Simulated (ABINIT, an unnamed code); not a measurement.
# MgZrF6 (Fm-3m): Bethe-Salpeter spectra with ABINIT, part 2 of 3

Aim: the absorption spectrum of MgZrF6 (Fm-3m) with electron-hole interaction, and what each part of the kernel does.

ABINIT 10.8.3 and the unnamed code; LDA and many-body steps on it, plane waves. Known limits of the many-body steps: not at the basis limit; no spin-orbit coupling; coarse k mesh; bindings not settled in the k mesh.

So far. Step 4 (Self-energy, 2×2×2 mesh, 94 bands, screening to 98 eV): The gap on the mesh goes from 6.82 eV to 12.08 eV, a correction of +5.26 eV. Step 5 (Excitons): The lowest state lies at 8.880 eV, 3.203 eV under the direct gap.

**6. Triplet (no exchange term)**

Level of this step: Bethe-Salpeter equation on LDA with a scissors shift, plane waves, norm-conserving pseudopotentials (ABINIT).

Input file run.abi:

```
acell 3*1.0 Angstrom
rprim 
  0.000000000000 3.988016550000 3.988016550000
  3.988016550000 0.000000000000 3.988016550000
  3.988016550000 3.988016550000 -0.000000000000
ntypat 3
znucl 12 40 9
natom 8
typat 1 2 3 3 3 3 3 3
xred 
  0.500000000000 0.500000000000 0.500000000000
  0.000000000000 0.000000000000 0.000000000000
  0.747623080000 0.252376920000 0.252376920000
  0.252376920000 0.747623080000 0.747623080000
  0.252376920000 0.747623080000 0.252376920000
  0.747623080000 0.252376920000 0.747623080000
  0.252376920000 0.252376920000 0.747623080000
  0.747623080000 0.747623080000 0.252376920000
pp_dirpath "pseudos"
pseudos "Mg.upf, Zr.upf, F.upf"
ecut 38
ngkpt 2 2 2
nshiftk 1
shiftk 0 0 0
kptopt 1
chksymbreak 0
istwfk *1
occopt 1
irdwfk 1
optdriver 99
bs_calctype 1
mbpt_sciss 5.259 eV
bs_loband 16
nband 37
bs_exchange_term 0
bs_coulomb_term 11
bs_coupling 0
bs_algorithm 1
bs_freq_mesh 0 16 0.1 eV
zcut 0.15 eV
ecuteps 3.6
ecutwfn 19
inclvkb 2
irdscr 1
indata_prefix "in"
outdata_prefix "out"
tmpdata_prefix "tmp"
```

Run with:

```console
$ OMP_NUM_THREADS=1 mpirun -n 4 abinit run.abi > log
```

Numbers of over 12 decimals in the logs are rounded to 6 here.

What it wrote:

```text
.Version 10.8.3 of ABINIT. v10.8.2 released Aug 2026.

 Symmetries : space group Fm -3 m (#225); Bravais cF (face-center cubic)
[... echo of the input left out ...]
== DATASET  1 ==================================================================
-   mpi_nproc: 4, omp_nthreads: 1 (-1 if OMP is not activated)

--- !DatasetInfo
iteration_state: {dtset: 1, }
dimensions: {natom: 8, nkpt: 3, mband: 37, nsppol: 1, nspinor: 1, nspden: 1, mpw: 3383, }
cutoff_energies: {ecut:  19.0, pawecutdg:  -1.0, }
electrons: {nelect:   6.40000000E+01, charge:   0.00000000E+00, occopt:   1.00000000E+00, tsmear:   1.00000000E-02, }

 Exciton: Calculation of dielectric properties by solving the Bethe-Salpeter equation
 in frequency domain and reciprocal space on a transitions basis set.
 Based on a program developed by L. Reining, V. Olevano, F. Sottile,
 S. Albrecht, and G. Onida. Incorporated in ABINIT by M. Giantomassi.

.Using double precision arithmetic ; gwpc =  8

[... cell and pseudopotentials left out ...]
--------------------------------------------------------------------------------

 ==== K-mesh for the wavefunctions ====
 Number of points in the irreducible wedge :     3
[... list of points left out ...]
 Together with 48 symmetry operations and time-reversal symmetry
 yields     8 points in the full Brillouin Zone.

 ==== Q-mesh for the screening function ====
 Number of points in the irreducible wedge :     3
[... list of points left out ...]
 Together with 48 symmetry operations and time-reversal symmetry
 yields     8 points in the full Brillouin Zone.

 vcoul_init : cutoff-mode = AUXILIARY_FUNCTION
 q-points for optical limit:   1
     1)      0.000010    0.000020    0.000030
 setmesh: FFT mesh size selected  =    30x   30x   30
[...]
average of density, n =  0.074613
 r_s =    1.4736
 omega_plasma =   26.3489 [eV]

. Writing resonant excitonic Hamiltonian on file out_BSR; file size=   0.00 [Gb].
 Direct diagonalization of the resonant excitonic Hamiltonian, Matrix size= 680
. Using LAPACK sequential version.
 Excitonic eigenvalues in eV up to n=   32
   8.73258   8.78758   8.83913   9.06289   9.08605   9.10341   9.15543   9.16458
   9.16822   9.17382   9.17708   9.24619   9.26279   9.28451   9.28561   9.29554
   9.33038   9.35003   9.43150   9.52044   9.55126   9.63649   9.63838   9.76146
   9.77334   9.77678   9.81786   9.97090   9.97910   9.99078  10.02684  10.07425

 First excitonic eigenvalue=    8.73 [eV]
 Last  excitonic eigenvalue=   17.17 [eV]

 GW  direct gap      12.08  0.00 [eV]
 EXC direct gap       8.73  0.00 [eV]
 EXC binding energy   3.35  0.00 [eV]

 Excitonic eigenvalues up to the GW energy gap [eV]
  1 (  8.73  0.00)
  2 (  8.79  0.00)
  3 (  8.84  0.00)
[...]
253 ( 12.08  0.00)
254 ( 12.08  0.00)

 Macroscopic dielectric function:
 omega [eV] <KS_RPA_nlf>  <GW_RPA_nlf>  <BSE>
   0.0000   1.5358   0.0000   1.3307   0.0000   1.4350   0.0000
   0.1000   1.5359   0.0002   1.3307   0.0001   1.4350   0.0001
   0.2000   1.5362   0.0005   1.3307   0.0001   1.4351   0.0003
[...]
0.8000   1.5409   0.0019   1.3318   0.0004   1.4377   0.0010
   0.9000   1.5422   0.0022   1.3321   0.0005   1.4384   0.0012

 Writing KS-RPA macroscopic dielectric function without local fields to file: out_RPA_NLF_MDF
 Writing GW-RPA macroscopic dielectric function without local fields to file: out_GW_NLF_MDF
 Writing EXC Macroscopic dielectric function to file: out_EXC_MDF

== END DATASET(S) ==============================================================
================================================================================

 -outvars: echo values of variables after computation  --------
           etotal      0.0000000000E+00
            nband          37
             nkpt           3
          spgroup         225
 [... the other variables as echoed above ...]

 Calculation completed.
```

Hardware: 4 MPI ranks of Arm Neoverse V2, shared host.

The lowest triplet lies at 8.733 eV; without spin-orbit coupling triplets are dark, so no spectrum is read.

**7. Beyond Tamm-Dancoff**

Edit run.abi of step 6 so:

```diff
@@ -34,5 +34,5 @@
 nband 37
-bs_exchange_term 0
+bs_exchange_term 1
 bs_coulomb_term 11
-bs_coupling 0
+bs_coupling 1
 bs_algorithm 1
```

What it wrote:

```text
.Version 10.8.3 of ABINIT. v10.8.2 released Aug 2026.

 Symmetries : space group Fm -3 m (#225); Bravais cF (face-center cubic)
[... echo of the input left out ...]
== DATASET  1 ==================================================================
-   mpi_nproc: 4, omp_nthreads: 1 (-1 if OMP is not activated)

--- !DatasetInfo
iteration_state: {dtset: 1, }
dimensions: {natom: 8, nkpt: 3, mband: 37, nsppol: 1, nspinor: 1, nspden: 1, mpw: 3383, }
cutoff_energies: {ecut:  19.0, pawecutdg:  -1.0, }
electrons: {nelect:   6.40000000E+01, charge:   0.00000000E+00, occopt:   1.00000000E+00, tsmear:   1.00000000E-02, }

 Exciton: Calculation of dielectric properties by solving the Bethe-Salpeter equation
 in frequency domain and reciprocal space on a transitions basis set.
 Based on a program developed by L. Reining, V. Olevano, F. Sottile,
 S. Albrecht, and G. Onida. Incorporated in ABINIT by M. Giantomassi.

.Using double precision arithmetic ; gwpc =  8

[... cell and pseudopotentials left out ...]
--------------------------------------------------------------------------------

 ==== K-mesh for the wavefunctions ====
 Number of points in the irreducible wedge :     3
[... list of points left out ...]
 Together with 48 symmetry operations and time-reversal symmetry
 yields     8 points in the full Brillouin Zone.

 ==== Q-mesh for the screening function ====
 Number of points in the irreducible wedge :     3
[... list of points left out ...]
 Together with 48 symmetry operations and time-reversal symmetry
 yields     8 points in the full Brillouin Zone.

 vcoul_init : cutoff-mode = AUXILIARY_FUNCTION
 q-points for optical limit:   1
     1)      0.000010    0.000020    0.000030
 setmesh: FFT mesh size selected  =    30x   30x   30
[...]
q = (  0.000000  0.000000  1.384986) [r.l.u.]
 q = (  0.000000  1.199433  1.199433) [r.l.u.]
 q = (  1.199433  0.000000  1.199433) [r.l.u.]
 q = (  1.199433  1.199433  0.000000) [r.l.u.]
 Number of electrons calculated from density =   63.8723; Expected =   64.0000
 average of density, n =  0.074613
 r_s =    1.4736
 omega_plasma =   26.3489 [eV]

. Writing resonant excitonic Hamiltonian on file out_BSR; file size=   0.00 [Gb].
. Writing coupling excitonic Hamiltonian on file out_BSC; file size=   0.00 [Gb].
. Direct diagonalization of the full excitonic Hamiltonian, Matrix size= 1360
. Using LAPACK sequential version to solve FHv = ev with H positive definite.
 First excitonic eigenvalue:    8.88 [eV].
 Last  excitonic eigenvalue:   17.57 [eV].

 GW  direct gap      12.08  0.00 [eV]
 EXC direct gap       8.88  0.00 [eV]
 EXC binding energy   3.20  0.00 [eV]

 Excitonic eigenvalues up to the GW energy gap [eV]
681 (  8.88  0.00)
682 (  9.09  0.00)
683 (  9.12  0.00)
[...]
930 ( 12.07  0.00)
931 ( 12.08  0.00)

 Macroscopic dielectric function:
 omega [eV] <KS_RPA_nlf>  <GW_RPA_nlf>  <BSE>
   0.0000   1.5358   0.0000   1.3307   0.0000   1.3541  -0.0000
   0.1000   1.5359   0.0002   1.3307   0.0001   1.3541   0.0001
   0.2000   1.5362   0.0005   1.3307   0.0001   1.3542   0.0002
[...]
0.8000   1.5409   0.0019   1.3318   0.0004   1.3558   0.0006
   0.9000   1.5422   0.0022   1.3321   0.0005   1.3562   0.0007

 Writing KS-RPA macroscopic dielectric function without local fields to file: out_RPA_NLF_MDF
 Writing GW-RPA macroscopic dielectric function without local fields to file: out_GW_NLF_MDF
 Writing EXC Macroscopic dielectric function to file: out_EXC_MDF

== END DATASET(S) ==============================================================
================================================================================

 -outvars: echo values of variables after computation  --------
           etotal      0.0000000000E+00
            nband          37
             nkpt           3
          spgroup         225
 [... the other variables as echoed above ...]

 Calculation completed.
```

Hardware: 4 MPI ranks.

This step gave:

```
direct gap of the transition levels              : 12.08 eV
transitions in the window                        : 680
lowest state                                     : 8.88 eV
binding of the lowest state below the direct gap : 3.203 eV
Coulomb term of one mesh cell                    : 2.049 eV
```

The binding is 1.6 times the screened Coulomb term of one mesh cell (2.05 eV), so it is not shown settled.

The lowest state lies at 8.880 eV, 3.203 eV under the direct gap.

The ε₂ has structure finer than the step of the table below, so its rows give means over 1 eV, whole bins alone (the curve runs from 0 to 15.9 eV). Peaks (eV: height): BSE 10.0: 1.56, 10.7: 3.00, 11.5: 2.22, 13.2: 2.35, 14.7: 1.10; no electron-hole interaction 12.7: 5.00, 15.4: 1.84; Kohn-Sham, no shift 7.4: 5.25, 10.2: 1.86, 11.1: 1.66.

Mean over the three Cartesian directions of q; broadening 0.15 eV; transition window only. Limits: finite bands, cutoff and mesh; no spin-orbit coupling; coarse k mesh; exciton not shown settled in the k mesh. ε₂ against photon energy; means over each step:

```
photon energy (eV)      BSE  no electron-hole interaction  Kohn-Sham, no shift
                 1   8.0e-4                        5.3e-4              0.00243
                 2  0.00168                       0.00110              0.00536
                 3  0.00275                       0.00175              0.00964
                 4  0.00415                       0.00253               0.0172
                 5  0.00619                       0.00355               0.0345
                 6  0.00946                       0.00495               0.0998
                 7   0.0156                       0.00701                 1.78
                 8   0.0303                        0.0103                 1.99
                 9    0.101                        0.0163                0.456
                10     1.08                        0.0296                 1.25
                11     1.71                        0.0720                0.983
                12    0.927                         0.666                0.333
                13     1.07                          2.76                0.126
                14    0.723                         0.776               0.0225
                15    0.584                          1.00               0.0119
```

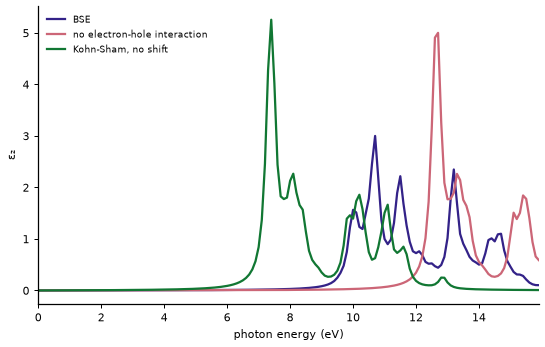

ε₂, plotted against photon energy.

**8. Dielectric constant by perturbation theory**

This step: unnamed code; DFT, LDA, linear response to an electric field, plane waves, PAW.

ε∞ sets how strongly the crystal screens. Perturbation theory gives it with local fields and without a sum over empty bands.

Input file input.yaml:

```yaml
crystal:
  lattice:
    - [0.0, 3.98801655, 3.98801655]
    - [3.98801655, 0.0, 3.98801655]
    - [3.98801655, 3.98801655, 0.0]
  atoms:
    - { symbol: Mg, position: [0.5, 0.5, 0.5] }
    - { symbol: Zr, position: [0.0, 0.0, 0.0] }
    - { symbol: F, position: [0.74762308, 0.25237692, 0.25237692] }
    - { symbol: F, position: [0.25237692, 0.74762308, 0.74762308] }
    - { symbol: F, position: [0.25237692, 0.74762308, 0.25237692] }
    - { symbol: F, position: [0.74762308, 0.25237692, 0.74762308] }
    - { symbol: F, position: [0.25237692, 0.25237692, 0.74762308] }
    - { symbol: F, position: [0.74762308, 0.74762308, 0.25237692] }
kpoints:
  mp_grid: { grid: [6, 6, 6] }
hamiltonian:
  xc: lda
scf:
  occupations: { method: fixed }
dielectric: {}
```

Run with:

```console
$ dft run input.yaml --threads 4 --pin off --max-ram 7372MiB --backend cpu --events-out ev --progress --plain --runs-dir out
```

What it wrote:

```text
Engine: dft, aarch64-unknown-linux-gnu
Pseudopotentials: kind: paw
Pseudopotential: Mg, paw, valence charge 10, recommended cutoff 420 eV (normal), Mg.paw
Pseudopotential: Zr, paw, valence charge 12, recommended cutoff 420 eV (normal), Zr.paw
Pseudopotential: F, paw, valence charge 7, recommended cutoff 420 eV (normal), F.paw
Functional definition: SPW92
  exchange = slater_x
  correlation = pw_c
[...]
site 3:
[...]
site 4:
[...]
site 5:
[...]
site 6:
[...]
0.00000    0.00000   -2.10498
    site 7:
        -0.64336   -0.00000   -0.00000
         0.00000   -0.64336    0.00000
        -0.00000    0.00000   -2.10498
  Z* charge neutrality: 8.966e-5 e pre-enforcement
  k-mesh period / interband length: 33.8 Å / 0.88 Å = 38.63 at k = (0.0000, 0.0000, 0.0000), direct gap 6.817 eV — 14 or more, which is no proof of convergence
[key lines of the parts left out:]
SCF converged after 9 iterations
Free energy (F): -10754.334487 eV
Fermi energy:    -0.585182 eV
```

The job ended after 13 s (4 threads; peak memory 0.82 GiB; 49 s of CPU time).

The field response gives a mean ε∞ of 2.05, which the model screening below takes as its input.

**9. Model screening**

This step: ABINIT 10.8.3; Bethe-Salpeter equation on LDA with a scissors shift, plane waves, norm-conserving pseudopotentials.

Edit run.abi of step 7 so:

```diff
@@ -32,9 +32,9 @@
 mbpt_sciss 5.259 eV
-bs_loband 16
-nband 37
+bs_loband 15
+nband 39
 bs_exchange_term 1
-bs_coulomb_term 11
-bs_coupling 1
-bs_algorithm 1
-bs_freq_mesh 0 16 0.1 eV
+bs_coulomb_term 21
+bs_coupling 0
+bs_algorithm 2
+bs_freq_mesh 0 18 0.1 eV
 zcut 0.15 eV
@@ -43,3 +43,6 @@
 inclvkb 2
-irdscr 1
+mdf_epsinf 2.05
+irdden 1
+bs_haydock_niter 300
+bs_haydock_tol -0.02 0
 indata_prefix "in"
```

Run with:

```console
$ OMP_NUM_THREADS=1 mpirun -n 4 abinit run.abi > log
```

What it wrote:

```text
.Version 10.8.3 of ABINIT. v10.8.2 released Aug 2026.

 Symmetries : space group Fm -3 m (#225); Bravais cF (face-center cubic)
[... echo of the input left out ...]
== DATASET  1 ==================================================================
-   mpi_nproc: 4, omp_nthreads: 1 (-1 if OMP is not activated)

--- !DatasetInfo
iteration_state: {dtset: 1, }
dimensions: {natom: 8, nkpt: 3, mband: 39, nsppol: 1, nspinor: 1, nspden: 1, mpw: 3383, }
cutoff_energies: {ecut:  19.0, pawecutdg:  -1.0, }
[...]
0.1000   1.7097   0.0003   1.4522   0.0001   1.4960   0.0001
   0.2000   1.7100   0.0005   1.4522   0.0001   1.4961   0.0002
[...]
0.8000   1.7154   0.0022   1.4535   0.0005   1.4978   0.0007
   0.9000   1.7170   0.0025   1.4539   0.0006   1.4983   0.0008

== END DATASET(S) ==============================================================
================================================================================

 -outvars: echo values of variables after computation  --------
           etotal      0.0000000000E+00
            nband          39
             nkpt           3
          spgroup         225
 [... the other variables as echoed above ...]

 Calculation completed.
```

Numbers from this step:

```yaml
direct_gap_of_the_transition_levels: 12.08 eV
transitions_in_the_window: 1008
coulomb_term_of_one_mesh_cell: 1.980 eV
```

The ε₂ has structure finer than the step of the table below, so its rows give means over 1 eV, whole bins alone (the curve runs from 0 to 18 eV). Peaks (eV: height): BSE 10.4: 1.52, 10.8: 1.76, 11.5: 2.48, 13.0: 2.18, 13.5: 3.06, 14.7: 1.73, 17.4: 2.75; no electron-hole interaction 12.7: 5.01, 15.4: 1.89, 16.3: 2.02, 17.0: 3.41; Kohn-Sham, no shift 7.4: 5.26, 10.2: 1.91, 11.1: 2.03, 11.8: 3.46, 12.8: 1.57.

Mean over the three Cartesian directions of q; broadening 0.15 eV; transition window only. Limits: finite bands, cutoff and mesh; no spin-orbit coupling; coarse k mesh; exciton not shown settled in the k mesh. The ε₂ by photon energy; means over each step:

```
photon energy (eV)      BSE  no electron-hole interaction  Kohn-Sham, no shift
                 1   8.9e-4                        6.7e-4              0.00280
                 2  0.00187                       0.00135              0.00611
                 3  0.00297                       0.00214               0.0108
                 4  0.00438                       0.00310               0.0190
                 5  0.00632                       0.00426               0.0371
                 6  0.00923                       0.00586                0.104
                 7   0.0142                       0.00820                 1.79
                 8   0.0243                        0.0119                 2.00
                 9   0.0559                        0.0184                0.473
                10    0.611                        0.0323                 1.30
                11     1.37                        0.0757                 1.38
                12    0.837                         0.671                 1.92
                13     1.61                          2.76                 1.05
                14     1.79                         0.790                0.266
                15     1.20                          1.04               0.0446
                16    0.740                          1.31               0.0212
                17     1.35                          2.14               0.0132
```

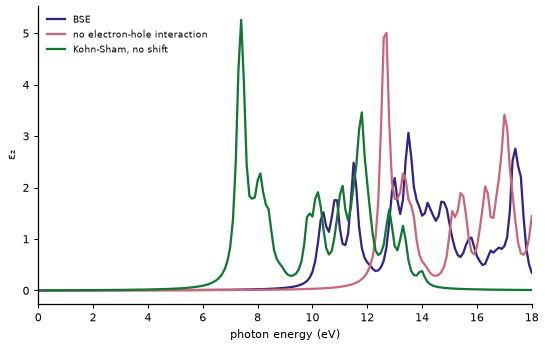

ε₂, plotted against photon energy.

**10. Empty states on the mesh, 4×4×4 mesh, 52 bands**

This step: DFT, LDA, plane waves, norm-conserving pseudopotentials.

Edit run.abi of step 9 so:

```diff
@@ -21,28 +21,15 @@
 ecut 38
-ngkpt 2 2 2
+ngkpt 4 4 4
 nshiftk 1
-shiftk 0 0 0
-kptopt 1
+shiftk 0.11 0.21 0.31
+kptopt 3
 chksymbreak 0
+iscf -2
+irdden 1
 istwfk *1
-occopt 1
-irdwfk 1
-optdriver 99
-bs_calctype 1
-mbpt_sciss 5.259 eV
-bs_loband 15
-nband 39
-bs_exchange_term 1
-bs_coulomb_term 21
-bs_coupling 0
-bs_algorithm 2
-bs_freq_mesh 0 18 0.1 eV
-zcut 0.15 eV
-ecuteps 3.6
-ecutwfn 19
-inclvkb 2
-mdf_epsinf 2.05
-irdden 1
-bs_haydock_niter 300
-bs_haydock_tol -0.02 0
+nband 52
+nbdbuf 4
+tolwfr 1e-09
+nstep 60
+prtvol 0
 indata_prefix "in"
```

What it wrote:

```text
.Version 10.8.3 of ABINIT. v10.8.2 released Aug 2026.

 Symmetries : space group Fm -3 m (#225); Bravais cF (face-center cubic)
[... echo of the input left out ...]
== DATASET  1 ==================================================================
-   mpi_nproc: 4, omp_nthreads: 1 (-1 if OMP is not activated)

--- !DatasetInfo
iteration_state: {dtset: 1, }
dimensions: {natom: 8, nkpt: 64, mband: 52, nsppol: 1, nspinor: 1, nspden: 1, mpw: 9595, }
cutoff_energies: {ecut:  38.0, pawecutdg:  -1.0, }
[...]
0.16254    0.16274    0.16278    0.18839    0.30950    0.31031    0.33861    0.43423
   0.43630    0.44353    0.44906    0.46243    0.47303    0.47352    0.49146    0.50087
   0.52272    0.52494    0.53377    0.56457
 prteigrs : prtvol=0 or 1, do not print more k-points.

== END DATASET(S) ==============================================================
================================================================================

 -outvars: echo values of variables after computation  --------
            nband          52
             nkpt          64
          spgroup         225
 [... the other variables as echoed above ...]

 Calculation completed.
```

Numbers from this step:

```yaml
gap: 6.828 eV
k_of_the_valence_top: 0.0275, 0.0525, 0.0775
k_of_the_conduction_bottom: 0.0275, 0.0525, 0.0775
least_direct_gap: 6.828 eV
k_points_computed: 64
lowest_point_of_the_top_converged_band_above_the_valence_top: 16.03 eV
```

On this mesh the gap is 6.828 eV.

(Part 2 of 3 ends here.)

[Paths, hosts, dates, memory and timing lines, banners, echoed tables and standing remarks are left out of the program output.]

[Logs are printed without paths, hosts, clocks, repeated set-up lines and the standing remarks that a program may print on its own settings, such as how far it seeks lower states.]

[Runs of the session that timed out or met a known fault of the program may be left out.]

[Hosts, paths, dates, database ids (printed as entryN), source tags and the programs' standing remarks are cut or masked in the printed files.]

[G0W0 gaps are taken among the corrected bands and points alone; a level outside them can change the order at an edge.]

[Where the unnamed code stands beside ABINIT at settings called matched, ABINIT's density can come from a denser mesh and the files from another edition; pairs whose starting gaps differed by over 0.03 eV were left out, so agreement reads better than it is.]
